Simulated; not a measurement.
# SiPH3 (triplet): PBE, r2SCAN, PBE0, B3LYP, r2SCANh over vertical spin and charge gaps and displaced geometries, cc-pVDZ, part 2 of 3

Gaussian basis; cc-pVDZ, all electrons in the functionals. Earlier steps stand in the parts before.

## Step 15: r2SCAN, displaced geometry v2

in.yaml

```yaml
crystal:
  periodic: [false, false, false]
  atoms:
    - {symbol: Si, position_ang: [-1.009492, -0.008949, -0.002532]}
    - {symbol: P, position_ang: [1.070634, 0.015925, 0.004265]}
    - {symbol: H, position_ang: [-1.621843, 1.360368, 0.004303]}
    - {symbol: H, position_ang: [-1.520739, -0.792611, 1.229022]}
    - {symbol: H, position_ang: [-1.628997, -0.807756, -1.293844]}
basis:
  gaussian: {orbitals: cc-pVDZ}
magnetization: {spin_polarized: true, initial_magnetization: 2}
hamiltonian: {xc: {name: r2SCAN}}
```

Run with:

```console
$ dft run in.yaml --threads 1 --pin off --events-out ev --progress --plain --max-ram 2393MiB
```

Output, cut to the lines that bear on the results:

```text
Functional definition: r2SCAN
  name "r2SCAN"
  cite "Furness, Kaplan, Ning, Perdew & Sun, J. Phys. Chem. Lett. 11, 8208 (2020) doi:10.1021/acs.jpclett.0c02405"
  cite "Furness, Kaplan, Ning, Perdew & Sun, J. Phys. Chem. Lett. 11, 9248 (2020) doi:10.1021/acs.jpclett.0c03077"
  parent r2scan
[...]
674 factors; their error is unknown
[...]
mean field -17211.48061291 eV, -632.5102461639 hartree, gradient 2.5e-5 eV, S^2 2.011234; 0 other end points of the search recorded, 0 dependent functions left out
reference -17211.48062255 eV, -632.5102465180 hartree; 17, 15 occupied and 34, 36 virtual orbitals, 674 factors
Total energy: -17211.48062255 eV, -632.5102465180 hartree
```

Wall time 4 s (1 thread of Arm Neoverse V1, shared host).

From the report: ⟨S²⟩ of the determinant 2.011 (pure triplet: 2.00).

From charge 0, triplet: +8.7 kcal/mol.

## Step 16: PBE0, charge 0, triplet

in.yaml

```yaml
crystal:
  periodic: [false, false, false]
  atoms:
    - {symbol: Si, position_ang: [-1.095022, -0.008048, 0.002339]}
    - {symbol: P, position_ang: [1.149978, 0.008452, -0.002457]}
    - {symbol: H, position_ang: [-1.619119, 1.385319, 0.005761]}
    - {symbol: H, position_ang: [-1.601124, -0.712390, 1.212266]}
    - {symbol: H, position_ang: [-1.606323, -0.708402, -1.207717]}
basis:
  gaussian: {orbitals: cc-pVDZ}
magnetization: {spin_polarized: true, initial_magnetization: 2}
hamiltonian: {xc: {name: PBE0}}
output: {orbitals: {seedname: orbitals}}
```

Launched as before.

Output, cut to the lines that bear on the results:

```text
Functional definition: PBE0
  name "PBE0"
  cite "Adamo & Barone, J. Chem. Phys. 110, 6158 (1999) doi:10.1063/1.478522"
  cite "Perdew, Burke & Ernzerhof, Phys. Rev. Lett. 77, 3865 (1996) doi:10.1103/PhysRevLett.77.3865"
  parent pbe
[...]
503 factors; integrals over basis functions are off by at most 1.0e-3 eV
[...]
mean field -17206.47464292 eV, -632.3262801598 hartree, gradient 8.8e-5 eV, S^2 2.006986; 0 other end points of the search recorded, 0 dependent functions left out
reference -17206.47466793 eV, -632.3262810789 hartree; 17, 15 occupied and 34, 36 virtual orbitals, 503 factors
Total energy: -17206.47466793 eV, -632.3262810789 hartree
```

It took 2 s on 1 thread of Arm Neoverse V1, shared host.

From the report: ⟨S²⟩ of the determinant 2.007 (pure triplet: 2.00).

## Step 17: PBE0, charge 0, singlet

in.yaml, as its differences from that of step 16:

```diff
@@ -10,3 +10,3 @@
   gaussian: {orbitals: cc-pVDZ}
-magnetization: {spin_polarized: true, initial_magnetization: 2}
+magnetization: {spin_polarized: true, initial_magnetization: 0}
 hamiltonian: {xc: {name: PBE0}}
```

Launched as before.

Output, cut to the lines that bear on the results:

```text
Functional definition: PBE0
  name "PBE0"
  cite "Adamo & Barone, J. Chem. Phys. 110, 6158 (1999) doi:10.1063/1.478522"
  cite "Perdew, Burke & Ernzerhof, Phys. Rev. Lett. 77, 3865 (1996) doi:10.1103/PhysRevLett.77.3865"
  parent pbe
[...]
503 factors; integrals over basis functions are off by at most 1.0e-3 eV
[...]
mean field -17206.12005045 eV, -632.3132491268 hartree, gradient 2.4e-6 eV, S^2 1.009194; 8 other end points of the search recorded, 0 dependent functions left out
reference -17206.12007496 eV, -632.3132500278 hartree; 16, 16 occupied and 35, 35 virtual orbitals, 503 factors
Total energy: -17206.12007496 eV, -632.3132500278 hartree
```

It took 17 s on 1 thread of Arm Neoverse V1, shared host.

From the report: ⟨S²⟩ of the determinant 1.009 (pure singlet: 0.00). The determinant of PBE0 (⟨S²⟩ 1.01) is far from a pure spin state, so its energy mixes those of several spin states; that is harmless only where they are near-degenerate.

From charge 0, triplet: +8.2 kcal/mol.

The fields below are evaluated on a grid from the run's orbitals.

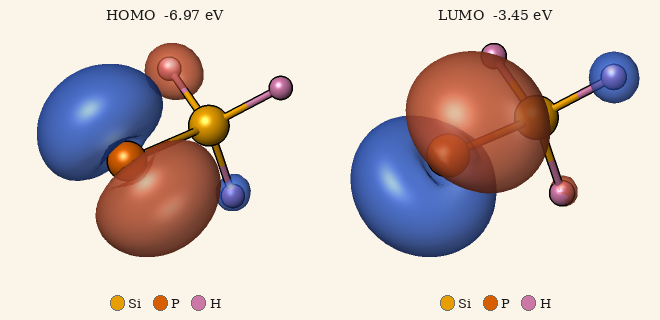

Frontier orbitals at PBE0/cc-pVDZ (alpha spin); each surface holds 70 % of the orbital's density, blue and red mark the sign.

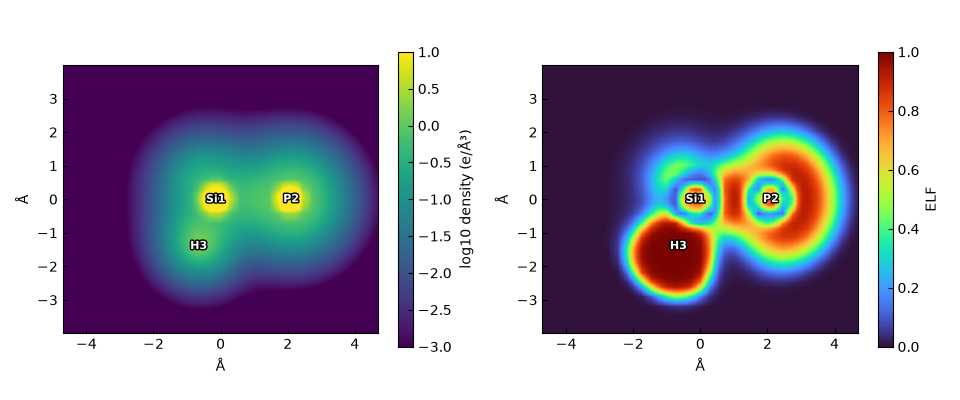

Density (left) and ELF (right) in a plane through or near 3 of the atoms.

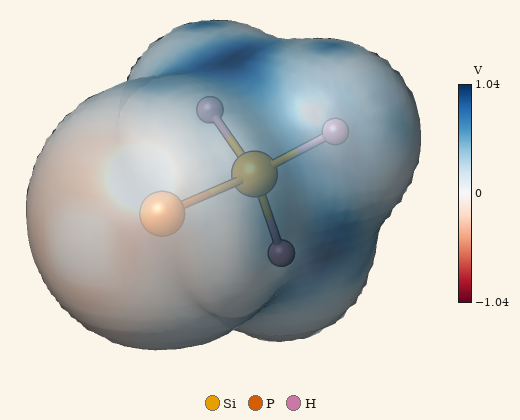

Electrostatic potential on the surface of density 0.002 e/bohr³; red is low, blue high. It runs from -0.23 V near P2 to 1.04 V near H4.

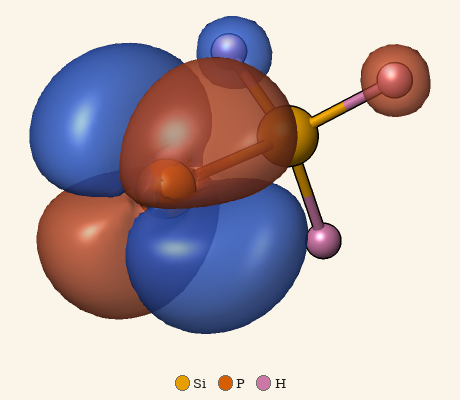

Spin density at ±0.02 e/Å³ (alpha excess blue, beta excess red).

## Step 18: PBE0, charge 0, quintet

in.yaml, as its differences from that of step 17:

```diff
@@ -10,4 +10,4 @@
   gaussian: {orbitals: cc-pVDZ}
-magnetization: {spin_polarized: true, initial_magnetization: 0}
+magnetization: {spin_polarized: true, initial_magnetization: 4}
 hamiltonian: {xc: {name: PBE0}}
-output: {orbitals: {seedname: orbitals}}
+output: {forces: true, orbitals: {seedname: orbitals}}
```

The command is unchanged.

Output:

```text
Functional definition: PBE0
  name "PBE0"
  cite "Adamo & Barone, J. Chem. Phys. 110, 6158 (1999) doi:10.1063/1.478522"
  cite "Perdew, Burke & Ernzerhof, Phys. Rev. Lett. 77, 3865 (1996) doi:10.1103/PhysRevLett.77.3865"
  parent pbe
  parameter a = 0.25
  parameter kappa = 0.804
  parameter beta = 0.06672455060314922
  exchange = (1 - a)*pbe_x(kappa = kappa, mu = beta*pi^2/3) + a*exact_x
  correlation = pbe_c(beta = beta)
503 factors; integrals over basis functions are off by at most 1.0e-3 eV
mean field evaluation 1: about -17199.3352 eV, gradient 9.4e0 eV
mean field evaluation 2: about -17199.3394 eV, gradient 9.5e0 eV
mean field evaluation 4: about -17200.2688 eV, gradient 7.7e-1 eV
mean field evaluation 8: about -17200.3752 eV, gradient 6.7e-2 eV
mean field evaluation 16: about -17200.3754 eV, gradient 3.2e-4 eV
mean field -17200.37538593 eV, -632.1021365997 hartree, gradient 6.8e-5 eV, S^2 6.001703; 2 other end points of the search recorded, 0 dependent functions left out
the calculation of the forces begins
reference -17200.37541202 eV, -632.1021375587 hartree; 18, 14 occupied and 33, 37 virtual orbitals, 503 factors
Total energy: -17200.37541202 eV, -632.1021375587 hartree
Atom 0 at    -1.095022    -0.008048     0.002339 Å, force    -6.498382    -0.047748     0.013882 eV/Å
Atom 1 at     1.149978     0.008452    -0.002457 Å, force     6.323190     0.046428    -0.013508 eV/Å
Atom 2 at    -1.619119     1.385319     0.005761 Å, force     0.055778     0.349190     0.000456 eV/Å
Atom 3 at    -1.601124    -0.712390     1.212266 Å, force     0.060355    -0.174433     0.301590 eV/Å
Atom 4 at    -1.606323    -0.708402    -1.207717 Å, force     0.059058    -0.173437    -0.302419 eV/Å
Dipole moment:     0.428841     0.003157    -0.000916 e Å
```

Wall time 2.9 s (1 thread of Arm Neoverse V1, shared host).

From the report: ⟨S²⟩ of the determinant 6.002 (pure quintet: 6.00).

From charge 0, triplet: +140.7 kcal/mol.

## Step 19: PBE0, charge 1, doublet

in.yaml, as its differences from that of step 18:

```diff
@@ -10,3 +10,4 @@
   gaussian: {orbitals: cc-pVDZ}
-magnetization: {spin_polarized: true, initial_magnetization: 4}
+total_charge: 1
+magnetization: {spin_polarized: true, initial_magnetization: 1}
 hamiltonian: {xc: {name: PBE0}}
```

Same command.

Output:

```text
Functional definition: PBE0
  name "PBE0"
  cite "Adamo & Barone, J. Chem. Phys. 110, 6158 (1999) doi:10.1063/1.478522"
  cite "Perdew, Burke & Ernzerhof, Phys. Rev. Lett. 77, 3865 (1996) doi:10.1103/PhysRevLett.77.3865"
  parent pbe
  parameter a = 0.25
  parameter kappa = 0.804
  parameter beta = 0.06672455060314922
  exchange = (1 - a)*pbe_x(kappa = kappa, mu = beta*pi^2/3) + a*exact_x
  correlation = pbe_c(beta = beta)
503 factors; integrals over basis functions are off by at most 1.0e-3 eV
mean field evaluation 1: about -17195.0907 eV, gradient 1.3e1 eV
mean field evaluation 2: about -17188.9320 eV, gradient 2.9e1 eV
mean field evaluation 4: about -17196.7086 eV, gradient 1.1e0 eV
mean field evaluation 8: about -17196.7962 eV, gradient 2.8e-2 eV
mean field evaluation 16: about -17196.8001 eV, gradient 1.3e-1 eV
mean field evaluation 32: about -17196.7291 eV, gradient 2.2e0 eV
mean field -17196.80046027 eV, -631.9707605047 hartree, gradient 8.9e-9 eV, S^2 0.846769; 3 other end points of the search recorded, 0 dependent functions left out
the calculation of the forces begins
reference -17196.80048289 eV, -631.9707613360 hartree; 16, 15 occupied and 35, 36 virtual orbitals, 503 factors
Total energy: -17196.80048289 eV, -631.9707613360 hartree
Atom 0 at    -1.095022    -0.008048     0.002339 Å, force    -1.181619    -0.545977     0.001639 eV/Å
Atom 1 at     1.149978     0.008452    -0.002457 Å, force     0.287583     0.135388    -0.000395 eV/Å
Atom 2 at    -1.619119     1.385319     0.005761 Å, force     0.338813     0.532811     0.000150 eV/Å
Atom 3 at    -1.601124    -0.712390     1.212266 Å, force     0.278291    -0.061632     0.315728 eV/Å
Atom 4 at    -1.606323    -0.708402    -1.207717 Å, force     0.276931    -0.060590    -0.317123 eV/Å
Dipole moment:     0.207235     0.041199    -0.000377 e Å
```

Run time: 8 s. Hardware: 1 thread of Arm Neoverse V1, shared host.

From the report: ⟨S²⟩ of the determinant 0.847 (pure doublet: 0.75).

From charge 0, triplet: +223.1 kcal/mol.

## Step 20: PBE0, charge 1, quartet

in.yaml, as its differences from that of step 19:

```diff
@@ -11,3 +11,3 @@
 total_charge: 1
-magnetization: {spin_polarized: true, initial_magnetization: 1}
+magnetization: {spin_polarized: true, initial_magnetization: 3}
 hamiltonian: {xc: {name: PBE0}}
```

The command is unchanged.

Output:

```text
Functional definition: PBE0
  name "PBE0"
  cite "Adamo & Barone, J. Chem. Phys. 110, 6158 (1999) doi:10.1063/1.478522"
  cite "Perdew, Burke & Ernzerhof, Phys. Rev. Lett. 77, 3865 (1996) doi:10.1103/PhysRevLett.77.3865"
  parent pbe
  parameter a = 0.25
  parameter kappa = 0.804
  parameter beta = 0.06672455060314922
  exchange = (1 - a)*pbe_x(kappa = kappa, mu = beta*pi^2/3) + a*exact_x
  correlation = pbe_c(beta = beta)
503 factors; integrals over basis functions are off by at most 1.0e-3 eV
mean field evaluation 1: about -17195.1961 eV, gradient 1.1e1 eV
mean field evaluation 2: about -17195.3735 eV, gradient 9.9e0 eV
mean field evaluation 4: about -17196.2908 eV, gradient 7.9e-1 eV
mean field evaluation 8: about -17196.3770 eV, gradient 3.6e-2 eV
mean field evaluation 16: about -17196.3771 eV, gradient 8.6e-5 eV
mean field -17196.37708130 eV, -631.9552016147 hartree, gradient 8.6e-5 eV, S^2 3.752500; 0 other end points of the search recorded, 0 dependent functions left out
the calculation of the forces begins
reference -17196.37710482 eV, -631.9552024789 hartree; 17, 14 occupied and 34, 37 virtual orbitals, 503 factors
Total energy: -17196.37710482 eV, -631.9552024789 hartree
Atom 0 at    -1.095022    -0.008048     0.002339 Å, force    -3.003303    -0.022048     0.006416 eV/Å
Atom 1 at     1.149978     0.008452    -0.002457 Å, force     1.210776     0.008894    -0.002587 eV/Å
Atom 2 at    -1.619119     1.385319     0.005761 Å, force     0.594656     0.392737    -0.000630 eV/Å
Atom 3 at    -1.601124    -0.712390     1.212266 Å, force     0.599658    -0.190346     0.334716 eV/Å
Atom 4 at    -1.606323    -0.708402    -1.207717 Å, force     0.598213    -0.189238    -0.337915 eV/Å
Dipole moment:     0.153466     0.001130    -0.000328 e Å
```

Run time: 2.4 s. Hardware: 1 thread of Arm Neoverse V1, shared host.

From the report: ⟨S²⟩ of the determinant 3.753 (pure quartet: 3.75).

From charge 0, triplet: +232.9 kcal/mol.

Orbitals, density, ELF and potential are computed afterwards from the orbital file.

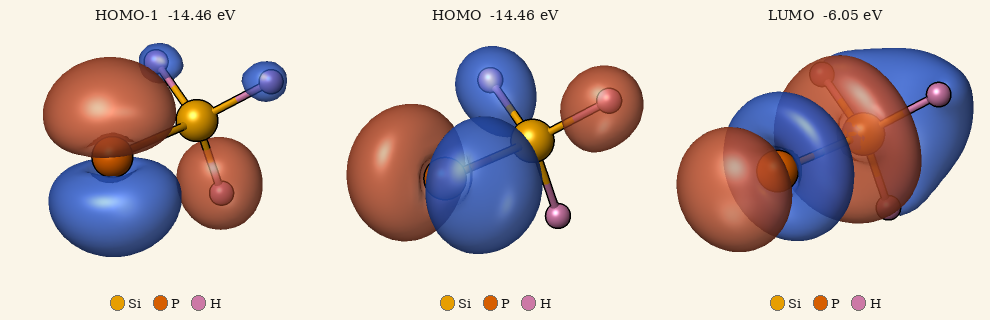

Frontier orbitals at PBE0/cc-pVDZ (alpha spin); each surface holds 70 % of the orbital's density, blue and red mark the sign.

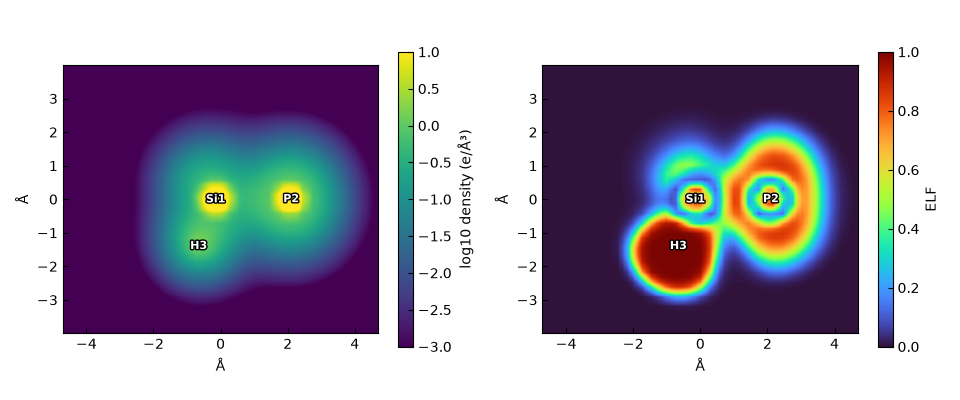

Density (left) and ELF (right) in a plane through or near 3 of the atoms.

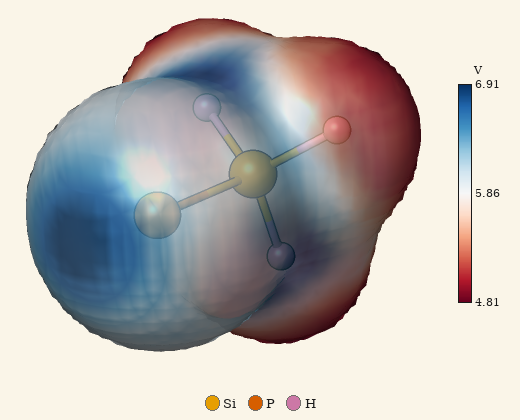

Electrostatic potential on the surface of density 0.002 e/bohr³; red is low, blue high. It runs from 4.81 to 6.91 V.

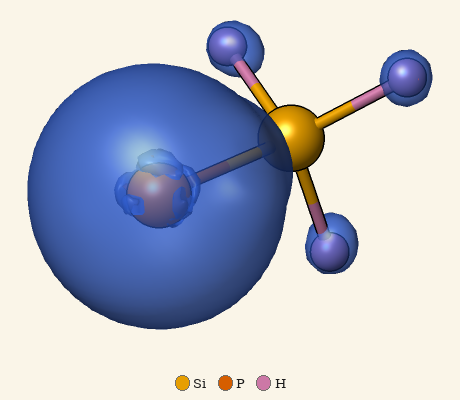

Spin density at ±0.07 e/Å³ (alpha excess blue, beta excess red).

## Step 21: PBE0, displaced geometry v1

in.yaml

```yaml
crystal:
  periodic: [false, false, false]
  atoms:
    - {symbol: Si, position_ang: [-1.092877, -0.000320, 0.010391]}
    - {symbol: P, position_ang: [1.151290, 0.000037, -0.005558]}
    - {symbol: H, position_ang: [-1.569843, 1.436214, -0.039954]}
    - {symbol: H, position_ang: [-1.654625, -0.724309, 1.196354]}
    - {symbol: H, position_ang: [-1.702208, -0.704141, -1.275119]}
basis:
  gaussian: {orbitals: cc-pVDZ}
magnetization: {spin_polarized: true, initial_magnetization: 2}
hamiltonian: {xc: {name: PBE0}}
output: {forces: true, orbitals: {seedname: orbitals}}
```

Same command.

Output:

```text
Functional definition: PBE0
  name "PBE0"
  cite "Adamo & Barone, J. Chem. Phys. 110, 6158 (1999) doi:10.1063/1.478522"
  cite "Perdew, Burke & Ernzerhof, Phys. Rev. Lett. 77, 3865 (1996) doi:10.1103/PhysRevLett.77.3865"
  parent pbe
  parameter a = 0.25
  parameter kappa = 0.804
  parameter beta = 0.06672455060314922
  exchange = (1 - a)*pbe_x(kappa = kappa, mu = beta*pi^2/3) + a*exact_x
  correlation = pbe_c(beta = beta)
503 factors; integrals over basis functions are off by at most 1.0e-3 eV
mean field evaluation 1: about -17206.0073 eV, gradient 5.5e0 eV
mean field evaluation 2: about -17206.2283 eV, gradient 3.5e0 eV
mean field evaluation 4: about -17206.3446 eV, gradient 1.4e-1 eV
mean field evaluation 8: about -17206.4112 eV, gradient 5.3e-3 eV
mean field evaluation 16: about -17206.4112 eV, gradient 5.6e-5 eV
mean field -17206.41121240 eV, -632.3239491314 hartree, gradient 5.6e-5 eV, S^2 2.007122; 0 other end points of the search recorded, 0 dependent functions left out
the calculation of the forces begins
reference -17206.41123742 eV, -632.3239500508 hartree; 17, 15 occupied and 34, 36 virtual orbitals, 503 factors
Total energy: -17206.41123742 eV, -632.3239500508 hartree
Atom 0 at    -1.092877    -0.000320     0.010391 Å, force    -0.824803    -0.293903    -1.169422 eV/Å
Atom 1 at     1.151290     0.000037    -0.005558 Å, force     0.212860    -0.063529    -0.004370 eV/Å
Atom 2 at    -1.569843     1.436214    -0.039954 Å, force     0.021374    -0.216996     0.137454 eV/Å
Atom 3 at    -1.654625    -0.724309     1.196354 Å, force     0.024637     0.078021     0.085758 eV/Å
Atom 4 at    -1.702208    -0.704141    -1.275119 Å, force     0.565931     0.496408     0.950580 eV/Å
Dipole moment:    -0.094217     0.002559     0.034532 e Å
```

Run time: 2.4 s. Hardware: 1 thread of Arm Neoverse V1, shared host.

From the report: ⟨S²⟩ of the determinant 2.007 (pure triplet: 2.00).

From charge 0, triplet: +1.5 kcal/mol.

## Step 22: PBE0, displaced geometry v2

in.yaml

```yaml
crystal:
  periodic: [false, false, false]
  atoms:
    - {symbol: Si, position_ang: [-1.009492, -0.008949, -0.002532]}
    - {symbol: P, position_ang: [1.070634, 0.015925, 0.004265]}
    - {symbol: H, position_ang: [-1.621843, 1.360368, 0.004303]}
    - {symbol: H, position_ang: [-1.520739, -0.792611, 1.229022]}
    - {symbol: H, position_ang: [-1.628997, -0.807756, -1.293844]}
basis:
  gaussian: {orbitals: cc-pVDZ}
magnetization: {spin_polarized: true, initial_magnetization: 2}
hamiltonian: {xc: {name: PBE0}}
output: {orbitals: {seedname: orbitals}}
```

Launched as before.

Output, cut to the lines that bear on the results:

```text
Functional definition: PBE0
  name "PBE0"
  cite "Adamo & Barone, J. Chem. Phys. 110, 6158 (1999) doi:10.1063/1.478522"
  cite "Perdew, Burke & Ernzerhof, Phys. Rev. Lett. 77, 3865 (1996) doi:10.1103/PhysRevLett.77.3865"
  parent pbe
[...]
503 factors; integrals over basis functions are off by at most 1.0e-3 eV
[...]
mean field -17206.08723348 eV, -632.3120431256 hartree, gradient 4.9e-5 eV, S^2 2.007660; 0 other end points of the search recorded, 0 dependent functions left out
reference -17206.08725813 eV, -632.3120440316 hartree; 17, 15 occupied and 34, 36 virtual orbitals, 503 factors
Total energy: -17206.08725813 eV, -632.3120440316 hartree
```

It took 2.3 s on 1 thread of Arm Neoverse V1, shared host.

From the report: ⟨S²⟩ of the determinant 2.008 (pure triplet: 2.00).

From charge 0, triplet: +8.9 kcal/mol.

## Step 23: B3LYP, charge 0, triplet

in.yaml

```yaml
crystal:
  periodic: [false, false, false]
  atoms:
    - {symbol: Si, position_ang: [-1.095022, -0.008048, 0.002339]}
    - {symbol: P, position_ang: [1.149978, 0.008452, -0.002457]}
    - {symbol: H, position_ang: [-1.619119, 1.385319, 0.005761]}
    - {symbol: H, position_ang: [-1.601124, -0.712390, 1.212266]}
    - {symbol: H, position_ang: [-1.606323, -0.708402, -1.207717]}
basis:
  gaussian: {orbitals: cc-pVDZ}
magnetization: {spin_polarized: true, initial_magnetization: 2}
hamiltonian: {xc: {name: B3LYP}}
```

Same command.

Output, cut to the lines that bear on the results:

```text
Functional definition: B3LYP
  name "B3LYP"
  cite "Stephens, Devlin, Chabalowski & Frisch, J. Phys. Chem. 98, 11623 (1994) doi:10.1021/j100096a001"
  cite "Becke, Phys. Rev. A 38, 3098 (1988) doi:10.1103/PhysRevA.38.3098"
  cite "Lee, Yang & Parr, Phys. Rev. B 37, 785 (1988) doi:10.1103/PhysRevB.37.785"
  cite "Vosko, Wilk & Nusair, Can. J. Phys. 58, 1200 (1980) doi:10.1139/p80-159"
[...]
503 factors; integrals over basis functions are off by at most 1.0e-3 eV
[...]
mean field -17214.43320748 eV, -632.6187520130 hartree, gradient 6.4e-5 eV, S^2 2.005155; 0 other end points of the search recorded, 0 dependent functions left out
reference -17214.43344050 eV, -632.6187605764 hartree; 17, 15 occupied and 34, 36 virtual orbitals, 503 factors
Total energy: -17214.43344050 eV, -632.6187605764 hartree
```

Run time: 1.9 s. Hardware: 1 thread of Arm Neoverse V1, shared host.

From the report: ⟨S²⟩ of the determinant 2.005 (pure triplet: 2.00).

## Step 24: B3LYP, charge 0, singlet

in.yaml, as its differences from that of step 23:

```diff
@@ -10,3 +10,3 @@
   gaussian: {orbitals: cc-pVDZ}
-magnetization: {spin_polarized: true, initial_magnetization: 2}
+magnetization: {spin_polarized: true, initial_magnetization: 0}
 hamiltonian: {xc: {name: B3LYP}}
```

Launched as before.

Output, cut to the lines that bear on the results:

```text
Functional definition: B3LYP
  name "B3LYP"
  cite "Stephens, Devlin, Chabalowski & Frisch, J. Phys. Chem. 98, 11623 (1994) doi:10.1021/j100096a001"
  cite "Becke, Phys. Rev. A 38, 3098 (1988) doi:10.1103/PhysRevA.38.3098"
  cite "Lee, Yang & Parr, Phys. Rev. B 37, 785 (1988) doi:10.1103/PhysRevB.37.785"
  cite "Vosko, Wilk & Nusair, Can. J. Phys. 58, 1200 (1980) doi:10.1139/p80-159"
[...]
503 factors; integrals over basis functions are off by at most 1.0e-3 eV
[...]
mean field -17214.13623488 eV, -632.6078384713 hartree, gradient 3.0e-6 eV, S^2 1.006902; 8 other end points of the search recorded, 0 dependent functions left out
reference -17214.13646719 eV, -632.6078470086 hartree; 16, 16 occupied and 35, 35 virtual orbitals, 503 factors
Total energy: -17214.13646719 eV, -632.6078470086 hartree
```

It took 17 s on 1 thread of Arm Neoverse V1, shared host.

From the report: ⟨S²⟩ of the determinant 1.007 (pure singlet: 0.00). The determinant of B3LYP (⟨S²⟩ 1.01) is far from a pure spin state, so its energy mixes those of several spin states; that is harmless only where they are near-degenerate.

From charge 0, triplet: +6.8 kcal/mol.

## Step 25: B3LYP, charge 0, quintet

in.yaml, as its differences from that of step 24:

```diff
@@ -10,3 +10,3 @@
   gaussian: {orbitals: cc-pVDZ}
-magnetization: {spin_polarized: true, initial_magnetization: 0}
+magnetization: {spin_polarized: true, initial_magnetization: 4}
 hamiltonian: {xc: {name: B3LYP}}
```

The command is unchanged.

Output, cut to the lines that bear on the results:

```text
Functional definition: B3LYP
  name "B3LYP"
  cite "Stephens, Devlin, Chabalowski & Frisch, J. Phys. Chem. 98, 11623 (1994) doi:10.1021/j100096a001"
  cite "Becke, Phys. Rev. A 38, 3098 (1988) doi:10.1103/PhysRevA.38.3098"
  cite "Lee, Yang & Parr, Phys. Rev. B 37, 785 (1988) doi:10.1103/PhysRevB.37.785"
  cite "Vosko, Wilk & Nusair, Can. J. Phys. 58, 1200 (1980) doi:10.1139/p80-159"
[...]
503 factors; integrals over basis functions are off by at most 1.0e-3 eV
[...]
mean field -17208.20819489 eV, -632.3899870198 hartree, gradient 4.2e-5 eV, S^2 6.001494; 2 other end points of the search recorded, 0 dependent functions left out
reference -17208.20842190 eV, -632.3899953621 hartree; 18, 14 occupied and 33, 37 virtual orbitals, 503 factors
Total energy: -17208.20842190 eV, -632.3899953621 hartree
```

Run time: 2.4 s. Hardware: 1 thread of Arm Neoverse V1, shared host.

From the report: ⟨S²⟩ of the determinant 6.001 (pure quintet: 6.00).

From charge 0, triplet: +143.6 kcal/mol.

[end of part 2 of 3]
